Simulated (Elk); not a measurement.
# Electronic structure of magnetic FeAs (Westerveldite)

Aim: the bands and densities of states of FeAs (Westerveldite) in the lowest state of several starts.

Program: Elk 11.2.3 (patched build). Level of theory: PBE; all-electron APW+lo, Dirac cores, scalar-relativistic bands. Results are calculated unless marked as measured.

The database entry behind the starting cell differs from later determinations by our own check (old inner coordinates), so it need not match the best structure at ambient conditions.

## 1. The structure

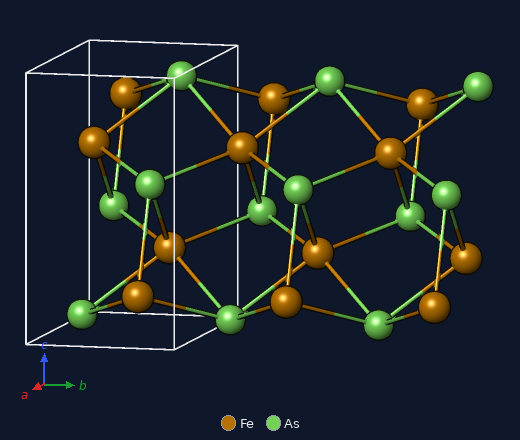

The cell as given, slightly off an axis (iron orange, arsenic green). 1×3×1 cells are drawn.

Structure file:

```cif
data_structure
_symmetry_space_group_name_H-M 'Pnma'
_symmetry_Int_Tables_number 62
_cell_length_a 5.4390
_cell_length_b 3.3730
_cell_length_c 6.0280
_cell_angle_alpha 90.000
_cell_angle_beta 90.000
_cell_angle_gamma 90.000
_cell_volume 110.59
loop_
_atom_site_label
_atom_site_type_symbol
_atom_site_symmetry_multiplicity
_atom_site_Wyckoff_symbol
_atom_site_fract_x
_atom_site_fract_y
_atom_site_fract_z
_atom_site_occupancy
Fe1 Fe 4 c 0.99000 0.75000 0.19000 1
As1 As 4 c 0.80000 0.75000 0.58000 1
```

## 2. The magnetic state

Bands and densities of states are read from a converged potential, so the magnetic state comes first.

This is the lowest of the starts that converged (antiferro +--+).

The last three numbers of an atom's line are a seed field in its sphere. It points against the wanted moment and shrinks by the factor reducebf each loop.

elk.in

```
tasks
  0

xctype
  20

rgkmax
  7.0

nempty
  8

swidth
  0.001837

reducebf
  0.5

epsengy
  1e-05

maxscl
  100

lmaxi
  3

spinpol
  .true.

sppath
  './'

avec
  10.27822039184 0.00000000000 0.00000000000
  0.00000000000 6.37404621836 0.00000000000
  0.00000000000 0.00000000000 11.39126907924

atoms
  2
  'Fe.in'
  4
  0.9900000000 0.7500000000 0.1900000000   0.000000 0.000000 -0.140000
  0.0100000000 0.2500000000 0.8100000000   0.000000 0.000000 0.140000
  0.5100000000 0.2500000000 0.6900000000   0.000000 0.000000 0.140000
  0.4900000000 0.7500000000 0.3100000000   0.000000 0.000000 -0.140000
  'As.in'
  4
  0.8000000000 0.7500000000 0.5800000000   0.000000 0.000000 0.000000
  0.2000000000 0.2500000000 0.4200000000   0.000000 0.000000 0.000000
  0.7000000000 0.2500000000 0.0800000000   0.000000 0.000000 0.000000
  0.3000000000 0.7500000000 0.9200000000   0.000000 0.000000 0.000000

ngridk
  6 10 6
```

On the command line:

```
OMP_NUM_THREADS=16 elk
```

Numbers of over 12 decimals in the logs are rounded to 6 here.

What it wrote:

```text
Warning(init1): few empty states an atom for a second variation :    8.000000000
 they are its basis, with spin, DFT+U, afieldc (12 by default), in Hartree-Fock and RDMFT; 30 and more for pressures
Warning(gndstate): core states of species 2 leak from the muffin-tin :   0.5148533662E-03

--- INFO.OUT ---
┌─────────────────────────┐
│ Elk code version 11.2.3 │
└─────────────────────────┘

All units are atomic (Hartree, Bohr, etc.)

┌─────────────────────────────────────────────────┐
│ Ground-state run starting from atomic densities │
└─────────────────────────────────────────────────┘

Lattice vectors :
   10.27822039       0.000000000       0.000000000
   0.000000000       6.374046218       0.000000000
   0.000000000       0.000000000       11.39126908

Species : 1 (Fe)
 parameters loaded from : Fe.in
 name : iron
 nuclear charge    :   -26.00000000
 electronic charge :    26.00000000
 atomic mass :    101799.2075
 muffin-tin radius :    2.189258120
 number of radial points in muffin-tin :    993
 inner part over the whole radius :   0.9855004807E-02
 number on inner part of muffin-tin    :    698
 approximate nuclear radius :   0.7160107270E-04
 number of mesh points to nuclear radius :    333
 atomic positions (lattice), magnetic fields (Cartesian) :
  1 :   0.49000000  0.25000000  0.19000000    0.00000000  0.00000000 -0.14000000
  2 :  -0.49000000 -0.25000000 -0.19000000    0.00000000  0.00000000  0.14000000
  3 :   0.01000000 -0.25000000 -0.31000000    0.00000000  0.00000000  0.14000000
  4 :  -0.01000000  0.25000000  0.31000000    0.00000000  0.00000000 -0.14000000

Species : 2 (As)
 parameters loaded from : As.in
 name : arsenic
 nuclear charge    :   -33.00000000
 electronic charge :    33.00000000
 atomic mass :    136573.7220
 muffin-tin radius :    2.189258120
 number of radial points in muffin-tin :    993
 inner part over the whole radius :   0.9972900053E-02
 number on inner part of muffin-tin    :    701
 approximate nuclear radius :   0.7712558785E-04
 number of mesh points to nuclear radius :    343
 atomic positions (lattice), magnetic fields (Cartesian) :
  1 :   0.30000000  0.25000000 -0.42000000    0.00000000  0.00000000  0.00000000
  2 :  -0.30000000 -0.25000000  0.42000000    0.00000000  0.00000000  0.00000000
  3 :   0.20000000 -0.25000000  0.08000000    0.00000000  0.00000000  0.00000000
  4 :  -0.20000000  0.25000000 -0.08000000    0.00000000  0.00000000  0.00000000

Total number of atoms per unit cell :    8
Total muffin-tin volume :    351.6167082
 ratio of muffin-tin to unit cell volume :   0.4711554933

Spin treatment :
 spin-polarised
 global magnetic field (Cartesian) :    0.000000000       0.000000000       0.000000000
 collinear magnetisation in z-direction

Number of Bravais lattice symmetries :    8
Number of crystal symmetries         :    8
Crystal has inversion symmetry
Real symmetric eigensolver will be used

k-point grid :      6    10     6
k-point offset :    0.000000000       0.000000000       0.000000000
k-point set is reduced with full crystal symmetry group
Total number of k-points :       96

Muffin-tin radius times maximum |G+k| :    7.000000000
 using average radius
Maximum |G+k| for APW functions       :    3.197430187
Maximum (1/2)|G+k|²                   :    5.111779901
Maximum |G| for potential and density :    12.00000000
Constant for pseudocharge density :    7
 order of it for each species :   14  14
 order of it for pair densities of each species (exact exchange by exxq0 0: 14) :   10  10
Radial integration step length :    1

G-vector grid sizes :     40    25    45
Number of G-vectors :    21781

Maximum angular momentum used for
 APW functions            :    8
 outer part of muffin-tin :    6
 inner part of muffin-tin :    3

Number of empty states         :     64
Total number of valence states :    254
Total number of core states    :    112

Third-order local-orbitals added for an l without core states : T
Total number of local-orbitals :    172

Exchange-correlation functional :     20     0     0
 Perdew-Burke-Ernzerhof, Phys. Rev. Lett. 77, 3865 (1996)
 gradient requirement :    1
 generalised gradient approximation (GGA)

Smearing type :    3
 Fermi-Dirac
Smearing width :   0.1837000000E-02
Effective electronic temperature (K) :    580.0787206

Mixing type :    3
 Broyden mixing, J. Phys. A: Math. Gen. 17, L317 (1984)

Kohn-Sham potential initialised from atomic data

┌──────────────────────────────┐
│ Self-consistent loop started │
└──────────────────────────────┘

┌─────────────────┐
│ Loop number : 1 │
└─────────────────┘

Energies :
 Fermi                       :     0.224621
 sum of occupied eigenvalues :     -8169.3849308628
 electron kinetic            :      14411.381765702
 core electron kinetic       :      13119.953493754
 Coulomb                     :     -27988.311777130
 Coulomb potential           :     -21819.567197132
 nuclear-nuclear             :     -2196.3946409960
 electron-nuclear            :     -29827.843893694
 Hartree                     :      4035.9267575603
 Madelung                    :     -17078.528178564
 xc potential                :     -760.82368609344
 xc effective B-field        :    -0.264571
 external B-field            :      0.000000
 exchange                    :     -548.87557255592
 correlation                 :     -11.428075401547
 electron entropic           :    -0.12452802828407E-02
 total energy                :     -14137.234904666
 (external B-field energy excluded from total)

Density of states at Fermi energy :    102.2927349
 (states/Hartree/unit cell)

Estimated indirect band gap :   0.6343835791E-03
 from k-point 74 to k-point 29
Estimated direct band gap   :   0.4588502083E-02
 at k-point 37

Charges :
 core                        :    112.0000000
 valence                     :    124.0000000
 interstitial                :    13.03253345
 muffin-tins (core leakage)
  species : 1 (Fe)
   atom 1                    :    25.02257810     ( -0.2205333889E-06)
   atom 2                    :    25.02257810     ( -0.2205333889E-06)
   atom 3                    :    25.02257810     ( -0.2205333889E-06)
   atom 4                    :    25.02257810     ( -0.2205333889E-06)
  species : 2 (As)
   atom 1                    :    30.71928854     (  0.5352938582E-03)
   atom 2                    :    30.71928854     (  0.5352938582E-03)
   atom 3                    :    30.71928854     (  0.5352938582E-03)
   atom 4                    :    30.71928854     (  0.5352938582E-03)
 total in muffin-tins        :    222.9674666
 total calculated charge     :    235.9977459
 total charge                :    236.0000000
 error                       :   0.2254071941E-02

Moments :
 interstitial                :   0.7839423785E-16
 muffin-tins
  species : 1 (Fe)
   atom 1                    :    1.801716771
   atom 2                    :   -1.801716771
   atom 3                    :   -1.801716771
   atom 4                    :    1.801716771
  species : 2 (As)
   atom 1                    :   0.2023274433E-01
   atom 2                    :  -0.2023274433E-01
   atom 3                    :  -0.2023274433E-01
   atom 4                    :   0.2023274433E-01
 total in muffin-tins        :    0.000000000
 total moment                :   0.7839423785E-16

[... earlier loops left out ...]

┌──────────────────┐
│ Loop number : 22 │
└──────────────────┘

Energies :
 Fermi                       :     0.356861
 sum of occupied eigenvalues :     -8143.8143664497
 electron kinetic            :      14407.856469988
 core electron kinetic       :      13119.576334875
 Coulomb                     :     -27983.973548520
 Coulomb potential           :     -21824.353128386
 nuclear-nuclear             :     -2196.3946409960
 electron-nuclear            :     -29813.938526533
 Hartree                     :      4026.3596190088
 Madelung                    :     -17071.796984327
 xc potential                :     -727.20854163513
 xc effective B-field        :    -0.109167
 external B-field            :      0.000000
 exchange                    :     -548.07186006753
 correlation                 :     -11.428120520230
 electron entropic           :    -0.11927019600554E-02
 total energy                :     -14135.618251821
 (external B-field energy excluded from total)

Density of states at Fermi energy :    94.05762849
 (states/Hartree/unit cell)

Estimated indirect band gap :   0.3880004563E-03
 from k-point 5 to k-point 9
Estimated direct band gap   :   0.3071496763E-02
 at k-point 25

Charges :
 core                        :    112.0000000
 valence                     :    124.0000000
 interstitial                :    13.38092100
 muffin-tins (core leakage)
  species : 1 (Fe)
   atom 1                    :    24.68681395     ( -0.2205342557E-06)
   atom 2                    :    24.68681395     ( -0.2205342557E-06)
   atom 3                    :    24.68681395     ( -0.2205342557E-06)
   atom 4                    :    24.68681395     ( -0.2205342557E-06)
  species : 2 (As)
   atom 1                    :    30.96795580     (  0.5148533662E-03)
   atom 2                    :    30.96795580     (  0.5148533662E-03)
   atom 3                    :    30.96795580     (  0.5148533662E-03)
   atom 4                    :    30.96795580     (  0.5148533662E-03)
 total in muffin-tins        :    222.6190790
 total calculated charge     :    235.9977432
 total charge                :    236.0000000
 error                       :   0.2256757260E-02

Moments :
 interstitial                :   0.2230722420E-16
 muffin-tins
  species : 1 (Fe)
   atom 1                    :    1.079912750
   atom 2                    :   -1.079912750
   atom 3                    :   -1.079912750
   atom 4                    :    1.079912750
  species : 2 (As)
   atom 1                    :   0.2943179545E-02
   atom 2                    :  -0.2943179545E-02
   atom 3                    :  -0.2943179545E-02
   atom 4                    :   0.2943179545E-02
 total in muffin-tins        :    0.000000000
 total moment                :   0.2230722420E-16

┌──────────────────────────────┐
│ Self-consistent loop stopped │
└──────────────────────────────┘

Warning : core states of species 2 leak from the muffin-tin :   0.5148533662E-03

Wrote STATE.OUT
```

Run time: 9.4 min. Hardware: 16 threads of Arm Neoverse V2, shared host; peak memory 2.5 GiB.

Spin moment in the muffin-tin sphere by atom:

```tsv
atom	spin moment in the muffin-tin sphere (μB)
Fe1	1.08
Fe2	-1.08
Fe3	-1.08
Fe4	1.08
As5	0.00
As6	0.00
As7	0.00
As8	0.00
```

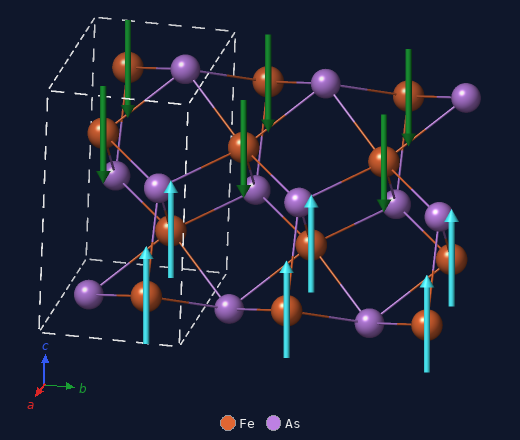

Spin moment in the muffin-tin sphere as arrows, the longest 1.08 μB. Up and down stand for the sign. Arrows give size and sign along the axis of quantisation, drawn up and down the page. The two directions have two colours. 1×3×1 cells are drawn.

This step gave:

- density of states at the Fermi level: 3.457 states/eV/cell
- moment between the spheres: 0 μB
- magnetization: 0 μB
- final state: antiferromagnetic

## 3. Levels along a path and on the mesh

The potential is kept. Point names follow a standard table for this cell's lattice and can differ from other conventions. The density of states is interpolated from the levels on the mesh (so its value at the Fermi level can differ from the smeared one of the ground-state run), and the bands are solved anew along a path of special points.

elk.in

```
tasks
  10
  20
  15
  33
  73

xctype
  20

rgkmax
  7.0

nempty
  8

swidth
  0.001837

reducebf
  0.5

epsengy
  1e-05

maxscl
  100

lmaxi
  3

spinpol
  .true.

sppath
  './'

avec
  10.27822039184 0.00000000000 0.00000000000
  0.00000000000 6.37404621836 0.00000000000
  0.00000000000 0.00000000000 11.39126907924

atoms
  2
  'Fe.in'
  4
  0.9900000000 0.7500000000 0.1900000000   0.000000 0.000000 -0.000140
  0.0100000000 0.2500000000 0.8100000000   0.000000 0.000000 0.000140
  0.5100000000 0.2500000000 0.6900000000   0.000000 0.000000 0.000140
  0.4900000000 0.7500000000 0.3100000000   0.000000 0.000000 -0.000140
  'As.in'
  4
  0.8000000000 0.7500000000 0.5800000000   0.000000 0.000000 0.000000
  0.2000000000 0.2500000000 0.4200000000   0.000000 0.000000 0.000000
  0.7000000000 0.2500000000 0.0800000000   0.000000 0.000000 0.000000
  0.3000000000 0.7500000000 0.9200000000   0.000000 0.000000 0.000000

ngridk
  6 10 6

wplot
  300 60 1
  -0.35000 0.25000

plot1d
  7 84
  0.00000000 0.00000000 0.00000000
  0.00000000 -0.50000000 0.00000000
  0.00000000 -0.50000000 0.50000000
  0.00000000 0.00000000 0.50000000
  0.00000000 0.00000000 0.00000000
  -0.50000000 0.00000000 0.00000000
  -0.50000000 -0.50000000 0.00000000

plot3d
  0 0 0
  1 0 0
  0 1 0
  0 0 1
  28 17 31
```

On the command line:

```
OMP_NUM_THREADS=16 elk
```

What it wrote:

```text
┌─────────────────────────────────┐
│ Elk code version 11.2.3 started │
└─────────────────────────────────┘

Info(readinput): the functional depends on the density's gradient
 muffin-tin radial points multiplied by    2.00000
 (not where nrmtscf is given)

┌───────────────────┐
│ Current task : 10 │
└───────────────────┘
Info(checkmt): changed muffin-tin radius of species 1 (Fe) from   2.4000 to   2.1893
Info(checkmt): changed muffin-tin radius of species 2 (As) from   2.4000 to   2.1893

Info(findsymcrys): atomic basis shift (lattice) :
  0.5000000000      0.5000000000       0.000000000
See GEOMETRY.OUT for new atomic positions

Info(writedos):
 Total density of states written to TDOS.OUT

 Partial density of states written to PDOS_Sss_Aaaaa.OUT
 for all species and atoms

 Spin-quantisation axis :    0.000000000       0.000000000       1.000000000

 Eigenvalues of a random matrix symmetrised with the site
 symmetries in the Yₗₘ basis written to ELMIREP.OUT for all
 species and atoms. Degenerate eigenvalues correspond to
 irreducible representations of each site symmetry group

 Interstitial density of states written to IDOS.OUT

 Fermi energy is at zero in plots

 DOS units are states/Hartree/unit cell

┌───────────────────┐
│ Current task : 20 │
└───────────────────┘

Info(bandstr):
 Band structure plot written to BAND.OUT

 Fermi energy is at zero in plot

 Vertex location lines written to BANDLINES.OUT

┌───────────────────┐
│ Current task : 15 │
└───────────────────┘

Warning(init1): few empty states an atom for a second variation :    8.000000000
 they are its basis, with spin, DFT+U, afieldc (12 by default), in Hartree-Fock and RDMFT; 30 and more for pressures

Info(writelsj):
 muffin-tin L, S and J expectation values written to LSJ.OUT

┌───────────────────┐
│ Current task : 33 │
└───────────────────┘

Info(rhoplot): 3D density plot written to RHO3D.OUT

┌───────────────────┐
│ Current task : 73 │
└───────────────────┘

Info(vecplot):
 3D magnetisation density written to MAG3D.OUT

┌──────────────────┐
│ Elk code stopped │
└──────────────────┘
```

Elapsed: 3 min, on 16 threads; peak memory 3.5 GiB; 18 min of CPU time.

Electronic bands along the path, in eV, zero at the Fermi level; # counts the bands kept:

```tsv
point	up #21	up #22	up #23	up #24	down #21	down #22	down #23	down #24
Γ	-0.37	-0.24	-0.02	0.22	-0.37	-0.24	-0.02	0.22
X	-0.43	-0.30	0.22	0.45	-0.43	-0.30	0.22	0.45
S	-0.45	-0.44	0.27	0.43	-0.45	-0.44	0.27	0.43
Y	-0.37	-0.25	0.50	1.09	-0.37	-0.25	0.50	1.09
Γ	-0.37	-0.24	-0.02	0.22	-0.37	-0.24	-0.02	0.22
Z	-0.24	-0.24	0.69	0.69	-0.24	-0.24	0.69	0.69
U	-0.10	-0.10	0.36	0.36	-0.10	-0.10	0.36	0.36
```

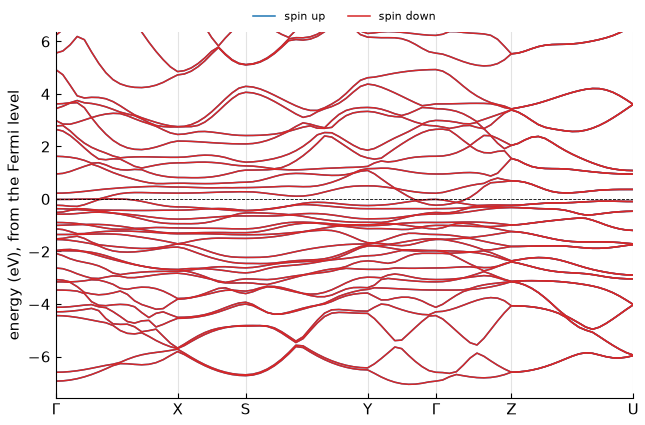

Electronic bands along the path; the two colours are the two spins.

The density of states has structure finer than the step of the table below, so its rows give means over 1 eV, whole bins alone (the curve runs from -9.52 to 6.75 eV). Peaks (eV: height): up = down -1.8: 6.18, -1.5: 5.85, -0.5: 7.71, -0.2: 7.71; Fe1 d up -1.8: 1.57, -1.5: 1.62, -1.1: 1.48, -0.5: 1.40; Fe1 d down -0.5: 1.86, -0.2: 2.35, 0.4: 1.66, 1.1: 0.829; As5 p up -5.9: 0.186, -3.0: 0.331, 2.8: 0.212, 3.8: 0.215; As5 p down -5.9: 0.192, -4.1: 0.192, -3.3: 0.269, 3.8: 0.210.

Density of states against energy, zero at the Fermi level; means over each step; values in states/eV/cell:

```tsv
energy (eV)	up = down	Fe1 d up	Fe1 d down	As5 p up	As5 p down
-8	0	0	0	0	0
-7	0.305	0.00763	0.00561	0.0205	0.0227
-6	1.93	0.0617	0.0414	0.136	0.141
-5	1.53	0.0886	0.0539	0.108	0.108
-4	2.38	0.239	0.109	0.151	0.163
-3	4.61	0.682	0.372	0.261	0.218
-2	3.92	0.917	0.450	0.0756	0.0702
-1	4.65	1.19	0.706	0.0291	0.0486
0	4.15	0.515	1.24	0.0256	0.0352
1	2.73	0.327	0.631	0.0659	0.0677
2	2.16	0.222	0.355	0.0985	0.110
3	2.45	0.190	0.331	0.176	0.160
4	1.17	0.0791	0.139	0.0990	0.0983
5	0.405	0.0118	0.0171	0.00838	0.00637
6	1.60	0.0405	0.0525	0.0379	0.0374
```

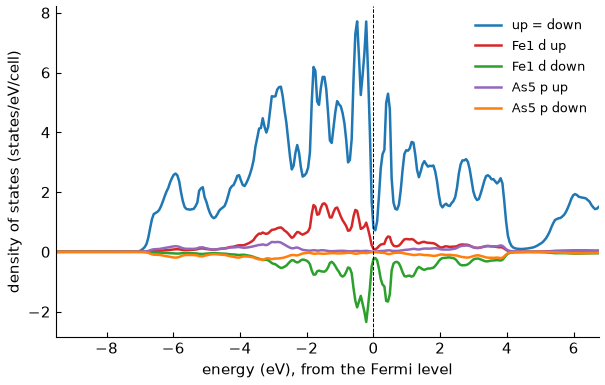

Density of states, plotted against energy. Down spins are drawn negative.

## 4. What came out

| Item | Value |
| --- | --- |
| state | antiferromagnetic |
| largest moment | 1.08 μB |

In words: Right at the Fermi level (the table gives means over its steps) the density of states is 0.79 states/eV a cell for spin up and 0.79 for spin down. Within the window shown, the centres of the Fe1 d states of the two spins lie 0.99 eV apart, a rough measure of the splitting of the spins. The state is the lowest of the starts that converged. These are Kohn–Sham levels without spin–orbit coupling.

[Logs and program files are shortened in this print: banners, set-up blocks, solver, clock and traceback lines can be left out without a mark of their own.]

[Logs are printed without paths, hosts, clocks, repeated set-up lines and the standing remarks that a program may print on its own settings, such as how far it seeks lower states.]

[Hosts, paths, dates, database ids (printed as entryN), source tags and the programs' standing remarks are cut or masked in the printed files.]

[Where a cell is said to come from a database of computed structures, the database is the Materials Project.]
